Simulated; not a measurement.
## The antisite Sb_O in Ca4Sb2O (I4/mmm) at charge −1

Aim: the structure, spin and electronic states of Sb_O in Ca4Sb2O (I4/mmm) with charge −1. The model is a cell of 42 host atoms with 1 O taken out and 1 Sb put in.

Calculated with an electronic-structure code; plane-wave PAW DFT, PBEsol; relaxation and single points of a defect supercell at fixed charge in a uniform background.

### Step 1. The structure

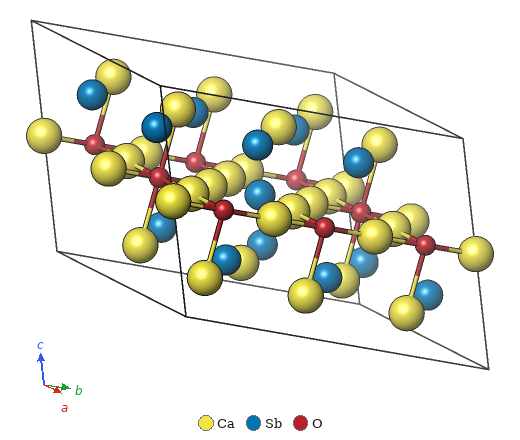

The starting structure, seen slightly off an axis (calcium yellow, antimony blue, oxygen red). Some periodic images of atoms are drawn too.

The cell holds 42 atoms: 24 Ca, 13 Sb and 5 O. Cell: a = 9.282 Å, b = 13.923 Å, c = 8.704 Å, α = 105.5°, β = 105.5°, γ = 90.0°. It derives from Ca4Sb2O (space group I4/mmm). Nearest the centre at fractional (0.250, 0.500, 0.000): Sb14 at 0.00 Å, Ca18 at 2.32 Å, Ca31 at 2.32 Å, Ca11 at 2.32 Å, Ca10 at 2.32 Å, Ca9 at 2.66 Å, Ca8 at 2.66 Å, Sb12 at 3.98 Å. The cell carries charge −1.

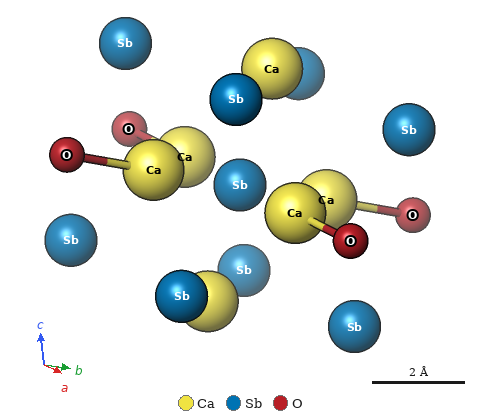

The atoms within 5 Å of the centre.

Structure file:

```xyz
42
Lattice="0.0000 -9.2819 0.0000 13.9228 0.0000 0.0000 -2.3205 2.3205 8.0618" Properties=species:S:1:pos:R:3 pbc="T T T"
Ca    2.3205   -2.3205    2.6576
Ca    0.0000    0.0000    5.4042
Ca    2.3205    0.0000    0.0000
Ca    0.0000   -2.3205    0.0000
Sb    2.3205   -2.3205    5.8131
Sb    0.0000    0.0000    2.2487
O     2.3205   -2.3205    0.0000
Ca    6.9614   -2.3205    2.6576
Ca    4.6409    0.0000    5.4042
Ca    6.9614    0.0000    0.0000
Ca    4.6409   -2.3205    0.0000
Sb    6.9614   -2.3205    5.8131
Sb    4.6409    0.0000    2.2487
Sb    6.9614   -2.3205    0.0000
Ca   11.6023   -2.3205    2.6576
Ca    9.2819    0.0000    5.4042
Ca   11.6023    0.0000    0.0000
Ca    9.2819   -2.3205    0.0000
Sb   11.6023   -2.3205    5.8131
Sb    9.2819    0.0000    2.2487
O    11.6023   -2.3205    0.0000
Ca    2.3205   -6.9614    2.6576
Ca    0.0000   -4.6409    5.4042
Ca    2.3205   -4.6409    0.0000
Ca    0.0000   -6.9614    0.0000
Sb    2.3205   -6.9614    5.8131
Sb    0.0000   -4.6409    2.2487
O     2.3205   -6.9614    0.0000
Ca    6.9614   -6.9614    2.6576
Ca    4.6409   -4.6409    5.4042
Ca    6.9614   -4.6409    0.0000
Ca    4.6409   -6.9614    0.0000
Sb    6.9614   -6.9614    5.8131
Sb    4.6409   -4.6409    2.2487
O     6.9614   -6.9614    0.0000
Ca   11.6023   -6.9614    2.6576
Ca    9.2819   -4.6409    5.4042
Ca   11.6023   -4.6409    0.0000
Ca    9.2819   -6.9614    0.0000
Sb   11.6023   -6.9614    5.8131
Sb    9.2819   -4.6409    2.2487
O    11.6023   -6.9614    0.0000
```

Known beforehand: the electronic dielectric constant, (9.63, 9.63, 8.51), and the static one, (20.15, 20.15, 41.79), computed on the host (DFPT, PBEsol).

The cell's shortest repeat is 8.7 Å.

### Step 2. Relaxing the atoms, PBEsol

Each atom starts 0.03 Å or so off its site in a random direction: a symmetric start keeps its symmetry, and would miss off-centre moves and Jahn–Teller distortions. Forces are taken at the zone centre alone. The cell holds 1 electron more than the neutral one, with a uniform background that keeps it neutral on the whole.

File qm1.relax/input.yaml:

```yaml
crystal:
  lattice:
    - [0.0, -4.64092948, 0.0]
    - [4.64092948, 0.0, 0.0]
    - [-2.32046474, 2.32046474, 8.06182656]
  atoms:
    - { symbol: Ca, position: [0.66482864, 0.66482864, 0.32965729] }
    - { symbol: Ca, position: [0.33517136, 0.33517136, 0.67034271] }
    - { symbol: Ca, position: [0.0, 0.5, 0.0] }
    - { symbol: Ca, position: [0.5, 0.0, 0.0] }
    - { symbol: Sb, position: [0.86053252, 0.86053252, 0.72106504] }
    - { symbol: Sb, position: [0.13946748, 0.13946748, 0.27893496] }
    - { symbol: O, position: [0.5, 0.5, 0.0] }
  supercell: [2, 3, 1]
  defects: [{ substitution: { at: 13, symbol: Sb } }]
total_charge: -1
basis:
  ecutwfc: 420
  xc_grid: 2
hamiltonian:
  xc: pbesol
kpoints:
  mp_grid: { grid: [1, 1, 1] }
scf:
  occupations: { method: fixed }
  max_iter: 60
output:
  forces: true
  charged_corrections:
    epsilon: [9.63, 9.63, 8.51]
    static_epsilon: [20.15, 20.15, 41.79]
relax:
  f_tol: 0.03
  max_steps: 80
  random_displacement: { amplitude: 0.03, seed: 6303 }
checkpoint:
  write: "../qm1.relax.run"
  compress: false
  write_wavefunctions: true
  write_every: 100000
```

Run with:

```
dft run input.yaml --threads 4 --pin off --max-ram 6594MiB --backend cpu --events-out ev --progress --plain --runs-dir out
```

Numbers of over 12 decimals in the logs are rounded to 6 here.

The log of the run:

```text
[... repeated set-up lines and file paths are left out, and long positions are rounded to six places ...]
Engine: dft, aarch64-unknown-linux-gnu
Pseudopotentials: kind: paw
Pseudopotential: Ca, paw, valence charge 10, recommended cutoff 420 eV (normal), Ca.paw
Pseudopotential: Sb, paw, valence charge 15, recommended cutoff 420 eV (normal), Sb.paw
Pseudopotential: O, paw, valence charge 6, recommended cutoff 420 eV (normal), O.paw
Functional definition: PBEsol
  exchange = pbesol_x
  correlation = pbesol_c
Crystal: 42 atoms, lattice volume = 1041.825 Å³
Basis set: ecut = 420 eV, 20375 PW (Γ), exchange–correlation on 128×192×120 points (8 copies of the dense FFT grid, shifted against one another)
Bands: 280, of which v1, the nominal top of the filled ones, is band 233 counted from 1 (232 counted from 0)
Symmetry: 1 space group operations
k-points: 1
Non-local potential: Ca, projectors of the file, l = 0: 3, l = 1: 2, l = 2: 2
Non-local potential: Sb, projectors of the file, l = 0: 2, l = 1: 2, l = 2: 2, l = 3: 2
Non-local potential: O, projectors of the file, l = 0: 2, l = 1: 2, l = 2: 1
PAW form: soft (Blöchl's): semilocal exchange-correlation on the pseudo side does not see the compensation charge
PAW frozen core: Ca, regenerated for the run's functional, and the local potential with it (the file was generated under x = pbe(κ = 0.804, μ = 0.219515), c = pbe(β = 0.066725))
PAW frozen core: Sb, regenerated for the run's functional, and the local potential with it (the file was generated under x = pbe(κ = 0.804, μ = 0.219515), c = pbe(β = 0.066725))
PAW frozen core: O, regenerated for the run's functional, and the local potential with it (the file was generated under x = pbe(κ = 0.804, μ = 0.219515), c = pbe(β = 0.066725))
PAW one-centre angular grid: Ca, 110 points (default); XC on 64 Gauss nodes
PAW one-centre angular grid: Sb, 590 points (default); XC on 64 Gauss nodes
PAW one-centre angular grid: O, 110 points (default); XC on 64 Gauss nodes
Initial density: superposition of atomic densities (neutral atoms scaled as one to the charged cell's electrons: chi_scale 0, normalization atom), corrected by the library's trained network
Initial wavefunctions: pseudopotential atomic-orbital guess
Functional: x = pbesol(κ = 0.804, μ = 0.123457), c = pbesol(β = 0.046)
SCF iter   1: F=—  HF=-129190.568672 eV  |F-HF|=—  |Δ(HF+E_count)|=         —  Δρ=9.66e-3  dr2=9.40e-1  ethr=1.77e-3  ⟨swp⟩=5.0  Hψ=890  notcnv=0  defer=45
preconditioner: auto → Resta (q_TF=auto, 2.386 Å⁻¹)  ε∞=5.4  [insulator: Δε(μ)=0.919 eV  Ē_g=6.380 eV  n_scr=248 (ndim 8)  ℏωp=13.3 eV  f_vac=0.000  ε∞_Penn≈5.4]
SCF iter   2: F=—  HF=-129190.302730 eV  |F-HF|=—  |Δ(HF+E_count)|=   2.66e-1  Δρ=3.89e-3  dr2=1.53e-1  ethr=2.02e-4  ⟨swp⟩=2.0  Hψ=386  notcnv=0  defer=45
SCF iter   3: F=—  HF=-129190.264284 eV  |F-HF|=—  |Δ(HF+E_count)|=   3.84e-2  Δρ=1.67e-3  dr2=4.09e-2  ethr=3.29e-5  ⟨swp⟩=3.0  Hψ=473  notcnv=0  defer=45
SCF iter   4: F=—  HF=-129190.254352 eV  |F-HF|=—  |Δ(HF+E_count)|=   9.93e-3  Δρ=5.40e-4  dr2=3.89e-3  ethr=8.79e-6  ⟨swp⟩=5.0  Hψ=478  notcnv=0  defer=45
SCF iter   5: F=—  HF=-129190.255255 eV  |F-HF|=—  |Δ(HF+E_count)|=   9.02e-4  Δρ=1.47e-4  dr2=2.98e-4  ethr=8.34e-7  ⟨swp⟩=2.0  Hψ=380  notcnv=0  defer=45
SCF iter   6: F=—  HF=-129190.255255 eV  |F-HF|=—  |Δ(HF+E_count)|=   8.10e-7  Δρ=1.16e-4  dr2=1.33e-4  ethr=6.40e-8  ⟨swp⟩=3.0  Hψ=327  notcnv=0  defer=45
SCF iter   7: F=—  HF=-129190.255239 eV  |F-HF|=—  |Δ(HF+E_count)|=   1.66e-5  Δρ=4.45e-5  dr2=2.26e-5  ethr=4.83e-9  ⟨swp⟩=4.0  Hψ=818  notcnv=0
SCF iter   8: F=-129190.255236 eV  HF=-129190.255237 eV  |F-HF|=3.14e-7  |Δ(HF+E_count)|=   2.07e-6  Δρ=9.87e-6  dr2=1.41e-6  ethr=4.83e-9  ⟨swp⟩=5.0  Hψ=643  notcnv=0
SCF 1 converged in 8 iterations: F = -129190.255236 eV  dr2 = 1.41e-6
  greatest PAW one-centre occupation: 1.000 electrons in one spin orbital (limit 2), on the Sb atom at site 13 (counted from 0), in its partial waves of l = 2
relax step   1: F+E_penalty+E_count = -129190.25523638 eV  Δ(F+E_penalty+E_count) = +0.000e0 eV  max|allowed force component| = 8.686e0 eV/Å  Δτ_max = 0.0000 Å  (8 SCF iters, dr2 threshold 2.25e-5 eV, accepted)
[... the SCF cycles and remarks between the steps are left out from here to the last step ...]
relax step   2: F+E_penalty+E_count = -129194.10222306 eV  Δ(F+E_penalty+E_count) = -3.847e0 eV  max|allowed force component| = 2.318e0 eV/Å  Δτ_max = 0.1950 Å  (6 SCF iters, dr2 threshold 1.00e-4 eV, accepted)
relax step   3: F+E_penalty+E_count = -129195.01841181 eV  Δ(F+E_penalty+E_count) = -9.162e-1 eV  max|allowed force component| = 6.344e-1 eV/Å  Δτ_max = 0.2000 Å  (6 SCF iters, dr2 threshold 1.00e-4 eV, accepted)
relax step   4: F+E_penalty+E_count = -129195.24980162 eV  Δ(F+E_penalty+E_count) = -2.314e-1 eV  max|allowed force component| = 2.397e-1 eV/Å  Δτ_max = 0.1123 Å  (6 SCF iters, dr2 threshold 2.87e-5 eV, accepted)
relax step   5: F+E_penalty+E_count = -129195.40113242 eV  Δ(F+E_penalty+E_count) = -1.513e-1 eV  max|allowed force component| = 6.932e-1 eV/Å  Δτ_max = 0.2000 Å  (7 SCF iters, dr2 threshold 4.30e-6 eV, accepted)
relax step   6: F+E_penalty+E_count = -129195.54414262 eV  Δ(F+E_penalty+E_count) = -1.430e-1 eV  max|allowed force component| = 4.204e-1 eV/Å  Δτ_max = 0.1903 Å  (6 SCF iters, dr2 threshold 6.86e-5 eV, accepted)
relax step   7: F+E_penalty+E_count = -129195.69411170 eV  Δ(F+E_penalty+E_count) = -1.500e-1 eV  max|allowed force component| = 1.925e-1 eV/Å  Δτ_max = 0.2000 Å  (6 SCF iters, dr2 threshold 6.50e-5 eV, accepted)
relax step   8: F+E_penalty+E_count = -129195.72873782 eV  Δ(F+E_penalty+E_count) = -3.463e-2 eV  max|allowed force component| = 1.909e-1 eV/Å  Δτ_max = 0.0631 Å  (6 SCF iters, dr2 threshold 7.77e-6 eV, accepted)
relax step   9: F+E_penalty+E_count = -129195.79187698 eV  Δ(F+E_penalty+E_count) = -6.314e-2 eV  max|allowed force component| = 8.828e-2 eV/Å  Δτ_max = 0.2000 Å  (6 SCF iters, dr2 threshold 7.64e-6 eV, accepted)
relax step  10: F+E_penalty+E_count = -129195.64424769 eV  Δ(F+E_penalty+E_count) = +1.476e-1 eV  max|allowed force component| = 2.829e-1 eV/Å  Δτ_max = 0.2000 Å  (8 SCF iters, dr2 threshold 1.67e-6 eV, rejected (line search))
relax step  11: F+E_penalty+E_count = -129195.79891120 eV  Δ(F+E_penalty+E_count) = -7.034e-3 eV  max|allowed force component| = 6.608e-2 eV/Å  Δτ_max = 0.0549 Å  (9 SCF iters, accepted)
relax step  12: F+E_penalty+E_count = -129195.79681012 eV  Δ(F+E_penalty+E_count) = +2.101e-3 eV  max|allowed force component| = 1.461e-1 eV/Å  Δτ_max = 0.0836 Å  (7 SCF iters, dr2 threshold 9.33e-7 eV, rejected (line search))
relax step  13: F+E_penalty+E_count = -129195.80187747 eV  Δ(F+E_penalty+E_count) = -2.966e-3 eV  max|allowed force component| = 7.123e-2 eV/Å  Δτ_max = 0.0400 Å  (8 SCF iters, accepted)
relax step  14: F+E_penalty+E_count = -129195.80289603 eV  Δ(F+E_penalty+E_count) = -1.019e-3 eV  max|allowed force component| = 2.590e-2 eV/Å  Δτ_max = 0.0339 Å  (6 SCF iters, dr2 threshold 2.84e-6 eV, accepted)
iter 1 solved again at ethr=9.91e-11 eV; its pass at ethr=3.10e-3 eV (dr2=4.62e-7 eV) is discarded
SCF iter   1: F=—  HF=-129195.802903 eV  |F-HF|=—  |Δ(HF+E_count)|=         —  Δρ=6.24e-6  dr2=4.63e-7  ethr=9.91e-11  ⟨swp⟩=2.0  Hψ=732  notcnv=0  defer=38
SCF iter   2: F=—  HF=-129195.802896 eV  |F-HF|=—  |Δ(HF+E_count)|=   6.85e-6  Δρ=3.82e-6  dr2=1.74e-7  ethr=9.91e-11  ⟨swp⟩=2.0  Hψ=473  notcnv=0  defer=38
SCF iter   3: F=-129195.802896 eV  HF=-129195.802896 eV  |F-HF|=9.59e-9  |Δ(HF+E_count)|=   6.97e-8  Δρ=1.70e-6  dr2=3.63e-8  ethr=2.15e-11  ⟨swp⟩=4.0  Hψ=807  notcnv=0
SCF 15 converged in 3 iterations: F = -129195.802896 eV  dr2 = 3.63e-8
relax step  15: F+E_penalty+E_count = -129195.80289614 eV  Δ(F+E_penalty+E_count) = -1.106e-7 eV  max|allowed force component| = 2.589e-2 eV/Å  Δτ_max = 0.0000 Å  (3 SCF iters, accepted)
NSCF: frozen V_eff on 1 k-points
the band table was solved once a step of the walk had ended and its energy, with any forces and stress, was formed, with the checks that follow a solve (1223 applications of the Hamiltonian). They found nothing against the state; [...]
SCF converged after 3 iterations
Free energy (F): -129195.802896 eV
Harris-Foulkes:  -129195.802896 eV  (|F-HF|=9.59e-9)
Internal energy: -129195.802896 eV  (E = F + TS)
E sigma→0 (E₀):  -129195.802896 eV
Fermi energy:    8.976229 eV
--- Per-component energies (eV) ---
  E_band       = -5192.252580
  E_kinetic    = 10340.369911
  E_local      = -41464.089333  (includes V_loc(G=0)·N_el)
  E_nonlocal   = 6550.608756
  E_hartree    = 16731.096534
  E_xc         = -5455.445430
  E_vxc        = -5871.161507  (∫ρ·V_xc dr)
  E_paw        = -79369.836212  (= ΣΔE_a)
  E_vpaw       = -8210.186959  (= ΣTr[D̂ρ^β])
  E_aug_tail   = 0.012002  (compensation charges beyond the density's cutoff)
  E_ewald      = -36535.860769
  E_core_change = 7.341644  (= ΣΔE_core)
  E_smearing   = -0.000000  (= −TS)
  E_closure    = 0.000000  (closes the sum)
  E_deformation_potential = -16.032597  (in the stress; not in F)
  Σ components = -129195.802896   (vs F -129195.802896, Δ=0.00e0)
--- Forces (eV/Å), atoms counted from 1 ---
  atom   1  Ca    -0.00021895     0.00030013    -0.00068819
  atom   2  Ca    -0.00344328     0.00438036     0.00298731
  [... 5 atoms left out ...]
  atom   8  Ca     0.00555725    -0.00872998     0.00268112
  atom   9  Ca     0.00618079    -0.00969405    -0.00169797
  atom  10  Ca    -0.00896105     0.00096102    -0.00317242
  atom  11  Ca     0.00138076    -0.00516906    -0.00101674
  atom  12  Sb     0.00186436     0.01063366     0.00859972
  atom  13  Sb     0.00731134     0.00965574    -0.00097464
  atom  14  Sb     0.00212614    -0.01783568     0.01456063
  [... 3 atoms left out ...]
  atom  18  Ca    -0.01381173    -0.00623158    -0.00500014
  [... 1 atom left out ...]
  atom  20  Sb    -0.00716788     0.00483008    -0.01725905
  [... 10 atoms left out ...]
  atom  31  Ca     0.00421338    -0.01435024    -0.00451755
  [... 11 atoms left out ...]
  max |Σ_I F_I| component: 3.07e-5 eV/Å
--- Charged-cell corrections in eV (Makov–Payne, q = -1.000 e, ε = [20.150, 20.150, 41.790]) ---
  F (periodic)     = -129195.802896  (uncorrected; the corrections below are reported, never added to it)
  E_corr1          = +0.067885  (monopole, q²α_M/2ε̄L, of the cell on which ε is isotropic)
  F Makov-Payne    = -129195.735012  (F + E_corr1; no measured alignment; for a localised charge, not one spread in a band: unchecked)
  no potential alignment in this run, which stands beside a crystal: run the host's input off dft write-host-input, and read the two finished runs by dft place-levels (neither reads a slab, a wire or a sheet, whose cell leaves a vacuum)
--- Band table (eV) ---
  k-point 0: bands = ["-32.1909", "-32.1605", "-32.1421", "-32.1086", [... 272 left out ...] "12.2729", "12.3475", "12.3591", "12.3844"]
--- Relaxed structure (15 steps of the walk, 13 accepted, 0 SCFs on fresh bases) ---
  F+E_penalty+E_count = -129195.80289614 eV   max|allowed force component| = 2.589e-2 eV/Å
  atoms:
    - { symbol: Ca, position: [0.338925, 0.224235, 0.352478] }
    - { symbol: Ca, position: [0.164804, 0.104738, 0.667950] }
    [... 5 atoms left out ...]
    - { symbol: Ca, position: [0.339345, 0.568413, 0.359276] }
    - { symbol: Ca, position: [0.162616, 0.443783, 0.645203] }
    - { symbol: Ca, position: [-0.045919, 0.488464, -0.033183] }
    - { symbol: Ca, position: [0.248273, 0.308213, -0.002780] }
    - { symbol: Sb, position: [0.444600, 0.620863, 0.733687] }
    - { symbol: Sb, position: [0.072863, 0.372193, 0.267443] }
    - { symbol: Sb, position: [0.248253, 0.502238, 0.005991] }
    [... 3 atoms left out ...]
    - { symbol: Ca, position: [0.254454, 0.695695, 0.013898] }
    [... 1 atom left out ...]
    - { symbol: Sb, position: [0.078491, 0.730003, 0.286012] }
    [... 10 atoms left out ...]
    - { symbol: Ca, position: [0.530138, 0.496239, -0.015304] }
    [... 11 atoms left out ...]
```

It took 66 s on 4 threads of Arm Neoverse V2, shared host; peak memory 1.2 GiB.

Step by step:

```tsv
step	energy less that of the first step (eV)	largest force component (eV/Å)
1	0.0000	8.6862
2	-3.8470	2.3180
3	-4.7632	0.6344
4	-4.9946	0.2397
5	-5.1459	0.6932
6	-5.2889	0.4204
7	-5.4389	0.1925
8	-5.4735	0.1909
9	-5.5366	0.0883
10	-5.3890	0.2829
11	-5.5437	0.0661
12	-5.5416	0.1462
13	-5.5466	0.0712
14	-5.5477	0.0259
15	-5.5477	0.0259
```

Relaxation steps 10, 12 were tried and not accepted.

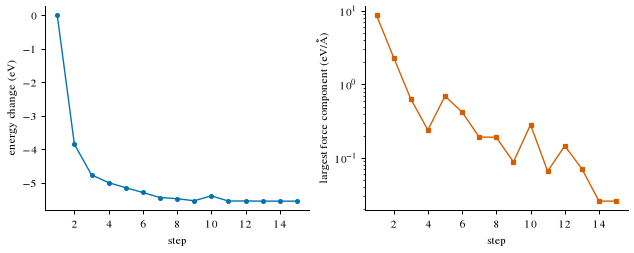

Energy and largest force along the relaxation.

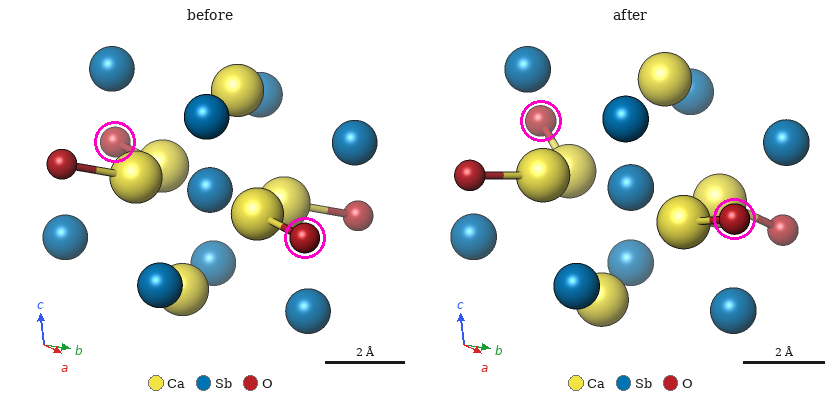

Before and after: the atoms that start within 5 Å of the centre. O35, which moves most, is ringed if it is among them.

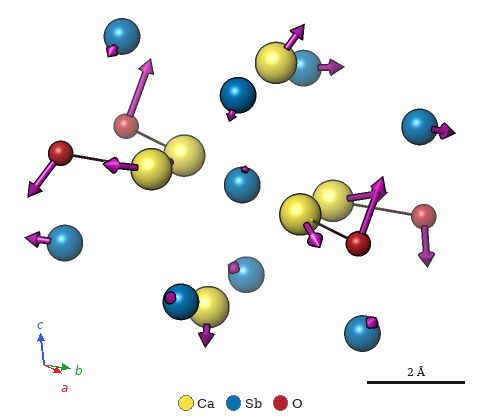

Displacements in the relaxation from the typed sites near the centre, exaggerated; the longest in the cell stands for 0.53 Å.

The atoms that moved most (Å, from the sites as typed, ahead of the random displacement):

```tsv
atom	dx	dy	dz	length
O35	0.040	-0.015	0.523	0.525
Ca10	-0.085	0.349	-0.267	0.448
Ca18	0.370	-0.009	0.112	0.387
O21	0.156	0.018	-0.349	0.382
O7	-0.163	0.008	-0.345	0.382
Ca30	-0.044	0.030	-0.343	0.347
Ca11	-0.345	0.010	-0.022	0.346
Ca31	-0.019	-0.315	-0.123	0.339
```

The largest force component ends at 0.0259 eV/Å, within the tolerance of 0.03 eV/Å. The energy fell by 5.55 eV, counted from the randomly displaced start.

Neighbours of Sb14 at the end:

```tsv
atom	distance (Å)
Ca10	2.660
Ca31	2.672
Ca18	2.676
Ca11	2.682
Ca8	2.850
Ca9	2.909
Sb13	3.909
Sb34	3.931
```

[end of part 1 of 2]

[Logs are printed without paths, hosts, clocks, repeated set-up lines and the standing remarks that a program may print on its own settings, such as how far it seeks lower states.]

[Hosts, paths, dates, database ids (printed as entryN), source tags and the programs' standing remarks are cut or masked in the printed files.]

[A defect's name tells the site on which it was built; relaxed atoms can leave that site.]

[For some hosts the program warned that the k-mesh of the response run may be too coarse for force constants and the static dielectric constant; such warnings are not shown here.]
